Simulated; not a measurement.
**Te₂ (triplet): single points with varied inputs**

How do the results and run time of Te₂ (triplet) respond when the settings are drawn wide?

Method: the settings change from run to run; program: unnamed code, Gaussian basis.

## 1. The relaxed structure

The geometry comes from an earlier relaxation with PBE0-D4 in a triple-zeta def2 set; it is a stationary point. Te takes a core potential in def2 sets; no spin-orbit term is included.

SMILES `[Te]=[Te]`, 2 atoms, charge 0, spin multiplicity 3.

Atoms are counted from 1 here; the program's logs count them from 0.

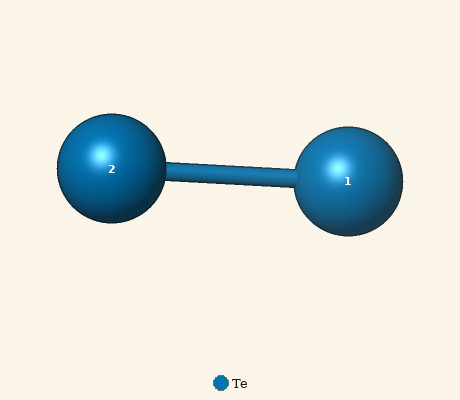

The structure; tellurium blue; atoms are numbered from 1 in the order of the file.

## 2. B2PLYP/STO-3G

This run has atoms shaken by 0.08 Å.

in.yaml

```yaml
crystal:
  periodic: [false, false, false]
  atoms:
    - {symbol: Te, position_ang: [0.078718, 0.208644, 0.018115]}
    - {symbol: Te, position_ang: [-0.122070, -0.003329, 2.462332]}
basis:
  gaussian: {orbitals: STO-3G}
magnetization: {spin_polarized: true, initial_magnetization: 2}
hamiltonian: {xc: {name: B2PLYP}}
```

Run with:

```console
$ dft run in.yaml --threads 4 --pin off --events-out ev --progress --plain --max-ram 10444MiB
```

The log of the run:

```text
Functional definition: B2PLYP
  name "B2PLYP"
  cite "Grimme, J. Chem. Phys. 124, 034108 (2006) doi:10.1063/1.2148954"
  cite "Becke, Phys. Rev. A 38, 3098 (1988) doi:10.1103/PhysRevA.38.3098"
  cite "Lee, Yang & Parr, Phys. Rev. B 37, 785 (1988) doi:10.1103/PhysRevB.37.785"
  parameter a = 0.53
  parameter c = 0.27
  exchange = (1 - a)*b88_x + a*exact_x
  correlation = (1 - c)*lyp_c + c*(mp2_os + mp2_ss)
563 factors; integrals over basis functions are off by at most 1.1e-5 eV
mean field evaluation 1: about -356401.1960 eV, gradient 2.3e0 eV
mean field evaluation 2: about -356401.2079 eV, gradient 2.3e0 eV
mean field evaluation 4: about -356401.2942 eV, gradient 6.5e-2 eV
mean field evaluation 8: about -356401.2943 eV, gradient 2.3e-4 eV
mean field evaluation 16: about -356401.2893 eV, gradient 1.8e-1 eV
mean field -356401.29432333 eV, -13097.5059889085 hartree, gradient 4.4e-7 eV, S^2 2.002574; 2 other end points of the search recorded, 0 dependent functions left out
36 core orbitals not correlated: weight in the atoms' cores, before any rotation towards them, 1.000 or more for the frozen orbitals, at most 0.000 for the correlated occupied ones
reference -356401.29442162 eV, -13097.5059925207 hartree; 17, 15 occupied and 1, 3 virtual orbitals, 563 factors
second order -1.20559702 eV of doubles, -0.00000000 eV of singles
Total energy: -356401.61993282 eV, -13097.5179548364 hartree
```

It took 0.9 s on 4 threads of Arm Neoverse V1, shared host.

⟨S²⟩ 2.003.

## 3. wB97X-V/def2-SVPD

This run has charge +1, multiplicity 2, a grid of angular degree 23.

in.yaml

```yaml
crystal:
  periodic: [false, false, false]
  atoms:
    - {symbol: Te, position_ang: [-0.000000, 0.000000, 0.029833]}
    - {symbol: Te, position_ang: [0.000000, -0.000000, 2.572737]}
basis:
  gaussian: {orbitals: def2-SVPD, final_grid: {core_spheres: 8, valence_spheres: 7, degree: 23}}
total_charge: 1
magnetization: {spin_polarized: true, initial_magnetization: 1}
hamiltonian: {xc: {name: wB97X-V}}
```

Launched as before.

The log of the run (excerpt; [...] marks lines left out):

```text
Functional definition: wB97X-V
  name "wB97X-V"
  cite "Mardirossian & Head-Gordon, Phys. Chem. Chem. Phys. 16, 9904 (2014) doi:10.1039/C3CP54374A"
  cite "Becke, J. Chem. Phys. 107, 8554 (1997) doi:10.1063/1.475007"
  cite "Vydrov & Van Voorhis, J. Chem. Phys. 133, 244103 (2010) doi:10.1063/1.3521275"
[...]
      + integral(e_c_pw_opposite_spin*poly(b97_u_opposite, cos0, cos1)) + vv10(b, c)
888 factors; integrals over basis functions are off by at most 1.6e-4 eV
258 factors; integrals over basis functions are off by at most 3.6e-5 eV
[...]
mean field -14577.22170503 eV, -535.7030168639 hartree, gradient 1.3e-5 eV, S^2 1.116427; 7 other end points of the search recorded, 0 dependent functions left out
reference -14577.22170411 eV, -535.7030168301 hartree; 24, 23 occupied and 46, 47 virtual orbitals, 888 factors
Total energy: -14577.22170411 eV, -535.7030168301 hartree
```

It took 5.5 s on 4 threads of Arm Neoverse V1, shared host.

⟨S²⟩ 1.116. The spin excess of 0.37 shows a contaminated determinant.

## 4. PBE0-DH/def2-SVP

Set apart from the defaults: atoms shaken by 0.08 Å, a grid of angular degree 11.

in.yaml

```yaml
crystal:
  periodic: [false, false, false]
  atoms:
    - {symbol: Te, position_ang: [0.035272, -0.127723, 0.137454]}
    - {symbol: Te, position_ang: [0.006118, -0.151246, 2.569952]}
basis:
  gaussian: {orbitals: def2-SVP, final_grid: {core_spheres: 5, valence_spheres: 4, degree: 11}}
magnetization: {spin_polarized: true, initial_magnetization: 2}
hamiltonian: {xc: {name: PBE0-DH}}
output: {forces: true}
```

The command is unchanged.

The log of the run (excerpt; [...] marks lines left out):

```text
Functional definition: PBE0-DH
  name "PBE0-DH"
  cite "Brémond & Adamo, J. Chem. Phys. 135, 024106 (2011) doi:10.1063/1.3604569"
  cite "Perdew, Burke & Ernzerhof, Phys. Rev. Lett. 77, 3865 (1996) doi:10.1103/PhysRevLett.77.3865"
[...]
668 factors; integrals over basis functions are off by at most 1.6e-4 eV
[...]
mean field -14580.95577864 eV, -535.8402415381 hartree, gradient 8.0e-6 eV, S^2 2.011939; 2 other end points of the search recorded, 0 dependent functions left out
8 core orbitals not correlated: weight in the atoms' cores, before any rotation towards them, 1.000 or more for the frozen orbitals, at most 0.000 for the correlated occupied ones
reference -14580.95578242 eV, -535.8402416772 hartree; 17, 15 occupied and 27, 29 virtual orbitals, 668 factors
second order -7.44209860 eV of doubles, -0.00000000 eV of singles
[...]
Total energy: -14581.88604475 eV, -535.8744281871 hartree
Atom 0 at     0.035272    -0.127723     0.137454 Å, force     0.030233     0.024394    -2.522559 eV/Å
Atom 1 at     0.006118    -0.151246     2.569952 Å, force    -0.030233    -0.024394     2.522559 eV/Å
Dipole moment:    -0.000000    -0.000000    -0.000000 e Å
```

Run time: 0.95 s. Hardware: 4 threads of Arm Neoverse V1, shared host.

Largest force 2.523 eV/Å, dipole 0.00 D, ⟨S²⟩ 2.012.

## 5. wPBEh/def2-mTZVPP

This run has relativity set to none.

in.yaml

```yaml
crystal:
  periodic: [false, false, false]
  atoms:
    - {symbol: Te, position_ang: [-0.000000, 0.000000, 0.029833]}
    - {symbol: Te, position_ang: [0.000000, -0.000000, 2.572737]}
basis:
  gaussian: {orbitals: def2-mTZVPP}
magnetization: {spin_polarized: true, initial_magnetization: 2}
hamiltonian: {xc: {name: wPBEh}, pseudopotentials: {relativity: none}}
```

Launched as before.

The log of the run (excerpt; [...] marks lines left out):

```text
Functional definition: wPBEh
  name "wPBEh"
  cite "Heyd, Scuseria & Ernzerhof, J. Chem. Phys. 118, 8207 (2003) doi:10.1063/1.1564060"
  cite "Krukau, Vydrov, Izmaylov & Scuseria, J. Chem. Phys. 125, 224106 (2006) doi:10.1063/1.2404663"
  cite "Heyd & Scuseria, J. Chem. Phys. 120, 7274 (2004) doi:10.1063/1.1668634"
  cite "Ernzerhof & Perdew, J. Chem. Phys. 109, 3313 (1998) doi:10.1063/1.476928"
  cite "Perdew, Burke & Ernzerhof, Phys. Rev. Lett. 77, 3865 (1996) doi:10.1103/PhysRevLett.77.3865"
  parent pbe
[...]
832 factors; integrals over basis functions are off by at most 1.8e-4 eV
47 factors; integrals over basis functions are off by at most 1.8e-6 eV
[...]
mean field -14587.84215027 eV, -536.0933110280 hartree, gradient 1.0e-5 eV, S^2 2.007477; 0 other end points of the search recorded, 0 dependent functions left out
reference -14587.84217759 eV, -536.0933120318 hartree; 25, 23 occupied and 47, 49 virtual orbitals, 832 factors
Total energy: -14587.84217759 eV, -536.0933120318 hartree
```

Wall time 1.1 s (4 threads of Arm Neoverse V1, shared host).

⟨S²⟩ 2.007.

## 6. rPW86-PBE/def2-TZVP

Set apart from the defaults: atoms shaken by 0.03 Å.

in.yaml

```yaml
crystal:
  periodic: [false, false, false]
  atoms:
    - {symbol: Te, position_ang: [0.027295, -0.010040, 0.029083]}
    - {symbol: Te, position_ang: [0.009484, 0.033840, 2.578376]}
basis:
  gaussian: {orbitals: def2-TZVP}
magnetization: {spin_polarized: true, initial_magnetization: 2}
hamiltonian: {xc: {name: rPW86-PBE}}
output: {forces: true}
```

Launched as before.

The log of the run (excerpt; [...] marks lines left out):

```text
Functional definition: rPW86-PBE
  name "rPW86-PBE"
  cite "Murray, Lee & Langreth, J. Chem. Theory Comput. 5, 2754 (2009) doi:10.1021/ct900365q"
  cite "Perdew, Burke & Ernzerhof, Phys. Rev. Lett. 77, 3865 (1996) doi:10.1103/PhysRevLett.77.3865"
  parent pbe
[...]
772 factors; their error is unknown
[...]
mean field -14600.57135174 eV, -536.5611005536 hartree, gradient 5.1e-6 eV, S^2 2.002956; 0 other end points of the search recorded, 0 dependent functions left out
[...]
reference -14600.57142536 eV, -536.5611032590 hartree; 25, 23 occupied and 75, 77 virtual orbitals, 772 factors
Total energy: -14600.57142536 eV, -536.5611032590 hartree
Atom 0 at     0.027295    -0.010040     0.029083 Å, force     0.006034    -0.014865    -0.863623 eV/Å
Atom 1 at     0.009484     0.033840     2.578376 Å, force    -0.006034     0.014865     0.863623 eV/Å
Dipole moment:    -0.000000     0.000000     0.000000 e Å
```

Run time: 2.2 s. Hardware: 4 threads of Arm Neoverse V1, shared host.

Largest force 0.864 eV/Å, dipole 0.00 D, ⟨S²⟩ 2.003.

## 7. B2PLYP/def2-SVP

This run has coordinates scaled by 1.25.

in.yaml

```yaml
crystal:
  periodic: [false, false, false]
  atoms:
    - {symbol: Te, position_ang: [-0.000000, 0.000000, 0.037291]}
    - {symbol: Te, position_ang: [0.000000, -0.000000, 3.215921]}
basis:
  gaussian: {orbitals: def2-SVP}
magnetization: {spin_polarized: true, initial_magnetization: 2}
hamiltonian: {xc: {name: B2PLYP}}
output: {forces: true}
```

Launched as before.

The log of the run (excerpt; [...] marks lines left out):

```text
Functional definition: B2PLYP
  name "B2PLYP"
  cite "Grimme, J. Chem. Phys. 124, 034108 (2006) doi:10.1063/1.2148954"
  cite "Becke, Phys. Rev. A 38, 3098 (1988) doi:10.1103/PhysRevA.38.3098"
  cite "Lee, Yang & Parr, Phys. Rev. B 37, 785 (1988) doi:10.1103/PhysRevB.37.785"
[...]
669 factors; integrals over basis functions are off by at most 1.9e-4 eV
[...]
mean field -14568.38276540 eV, -535.3781918240 hartree, gradient 9.8e-6 eV, S^2 2.006880; 9 other end points of the search recorded, 0 dependent functions left out
8 core orbitals not correlated: weight in the atoms' cores, before any rotation towards them, 1.000 or more for the frozen orbitals, at most 0.000 for the correlated occupied ones
reference -14568.38288375 eV, -535.3781961733 hartree; 17, 15 occupied and 27, 29 virtual orbitals, 669 factors
second order -6.98026632 eV of doubles, -0.00000000 eV of singles
[...]
Total energy: -14570.26755566 eV, -535.4474565884 hartree
Atom 0 at    -0.000000     0.000000     0.037291 Å, force     0.000000    -0.000000     2.719197 eV/Å
Atom 1 at     0.000000    -0.000000     3.215921 Å, force     0.000000    -0.000000    -2.719197 eV/Å
Dipole moment:     0.000000    -0.000000     0.000000 e Å
```

Run time: 3.7 s. Hardware: 4 threads of Arm Neoverse V1, shared host.

Largest force 2.719 eV/Å, dipole 0.00 D, ⟨S²⟩ 2.007.

## 8. BHLYP/def2-mTZVP

Set apart from the defaults: atoms shaken by 0.08 Å, a grid of angular degree 47.

in.yaml

```yaml
crystal:
  periodic: [false, false, false]
  atoms:
    - {symbol: Te, position_ang: [-0.043145, -0.033760, 0.025777]}
    - {symbol: Te, position_ang: [-0.011458, -0.066002, 2.545023]}
basis:
  gaussian: {orbitals: def2-mTZVP, final_grid: {core_spheres: 20, valence_spheres: 16, degree: 47}}
magnetization: {spin_polarized: true, initial_magnetization: 2}
hamiltonian: {xc: {name: BHLYP}}
```

Same command.

The log of the run:

```text
Functional definition: BHLYP
  name "BHLYP"
  cite "Becke, J. Chem. Phys. 98, 1372 (1993) doi:10.1063/1.464304"
  cite "Becke, Phys. Rev. A 38, 3098 (1988) doi:10.1103/PhysRevA.38.3098"
  cite "Lee, Yang & Parr, Phys. Rev. B 37, 785 (1988) doi:10.1103/PhysRevB.37.785"
  parameter a = 0.5
  exchange = (1 - a)*b88_x + a*exact_x
  correlation = lyp_c
832 factors; integrals over basis functions are off by at most 1.8e-4 eV
mean field evaluation 1: about -14583.8868 eV, gradient 2.7e0 eV
mean field evaluation 2: about -14583.9657 eV, gradient 8.7e-1 eV
mean field evaluation 4: about -14584.0549 eV, gradient 6.1e-1 eV
mean field evaluation 8: about -14584.0587 eV, gradient 9.4e-3 eV
mean field evaluation 16: about -14583.1965 eV, gradient 3.3e0 eV
mean field -14584.05868612 eV, -535.9542712847 hartree, gradient 1.6e-5 eV, S^2 2.014922; 1 other end points of the search recorded, 0 dependent functions left out
reference -14584.05880486 eV, -535.9542756485 hartree; 25, 23 occupied and 47, 49 virtual orbitals, 832 factors
Total energy: -14584.05880486 eV, -535.9542756485 hartree
```

It took 1.7 s on 4 threads of Arm Neoverse V1, shared host.

⟨S²⟩ 2.015.

## 9. r2SCAN0/STO-3G

Options: D3(BJ) dispersion, the search for lower states set to full.

in.yaml

```yaml
crystal:
  periodic: [false, false, false]
  atoms:
    - {symbol: Te, position_ang: [-0.000000, 0.000000, 0.029833]}
    - {symbol: Te, position_ang: [0.000000, -0.000000, 2.572737]}
basis:
  gaussian: {orbitals: STO-3G}
magnetization: {spin_polarized: true, initial_magnetization: 2}
hamiltonian: {xc: {name: r2SCAN0}, dispersion: d3bj}
scf: {lower_state_search: full}
```

Launched as before.

The log of the run (excerpt; [...] marks lines left out):

```text
Warning: the engine holds no damping parameters fitted to this dispersion correction and functional, so the run takes those fitted to r2scan0 beside the three-body term, which d3bj leaves out (hamiltonian.dispersion, under Limitations)
Functional definition: r2SCAN0
  name "r2SCAN0"
  cite "Bursch, Neugebauer, Ehlert & Grimme, J. Chem. Phys. 156, 134105 (2022) doi:10.1063/5.0086040"
  cite "Furness, Kaplan, Ning, Perdew & Sun, J. Phys. Chem. Lett. 11, 8208 (2020) doi:10.1021/acs.jpclett.0c02405"
  cite "Furness, Kaplan, Ning, Perdew & Sun, J. Phys. Chem. Lett. 11, 9248 (2020) doi:10.1021/acs.jpclett.0c03077"
  parent r2scan
[...]
563 factors; integrals over basis functions are off by at most 1.1e-5 eV
[...]
mean field -356445.30884962 eV, -13099.1234929157 hartree, gradient 1.0e-5 eV, S^2 2.001966; 8 other end points of the search recorded, 0 dependent functions left out
reference -356445.30885331 eV, -13099.1234930510 hartree; 53, 51 occupied and 1, 3 virtual orbitals, 563 factors
Total energy: -356445.32721953 eV, -13099.1241679973 hartree
```

It took 7 s on 4 threads of Arm Neoverse V1, shared host.

⟨S²⟩ 2.002.

## 10. All runs side by side

| level | charge | multiplicity | geometry | functions | energy (eV) | time |
| --- | --- | --- | --- | --- | --- | --- |
| B2PLYP/STO-3G | 0 | 3 | shaken | 54 | -356401.620 | 0.9 s |
| wB97X-V/def2-SVPD | 1 | 2 | relaxed | 70 | -14577.222 | 5.5 s |
| PBE0-DH/def2-SVP | 0 | 3 | shaken | 52 | -14581.886 | 0.95 s |
| wPBEh/def2-mTZVPP | 0 | 3 | relaxed | 72 | -14587.842 | 1.1 s |
| rPW86-PBE/def2-TZVP | 0 | 3 | shaken | 100 | -14600.571 | 2.2 s |
| B2PLYP/def2-SVP | 0 | 3 | scaled | 52 | -14570.268 | 3.7 s |
| BHLYP/def2-mTZVP | 0 | 3 | shaken | 72 | -14584.059 | 1.7 s |
| r2SCAN0/STO-3G | 0 | 3 | relaxed | 54 | -356445.327 | 7 s |

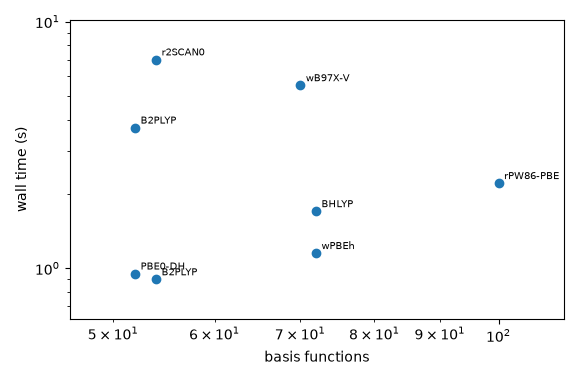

Wall time against the number of basis functions (shared host).

## 11. Outcome

| quantity | value |
| --- | --- |
| runs | 8 |
| quickest | B2PLYP/STO-3G, 0.9 s |
| slowest | r2SCAN0/STO-3G, 7 s |
| spread of total energies, same state and geometry | 341857.5 eV |

r2SCAN0/STO-3G took 8 times as long as B2PLYP/STO-3G. The jobs differ in tasks and options as well as level. The totals spread over 341857 eV; they can't be compared across methods or bases.
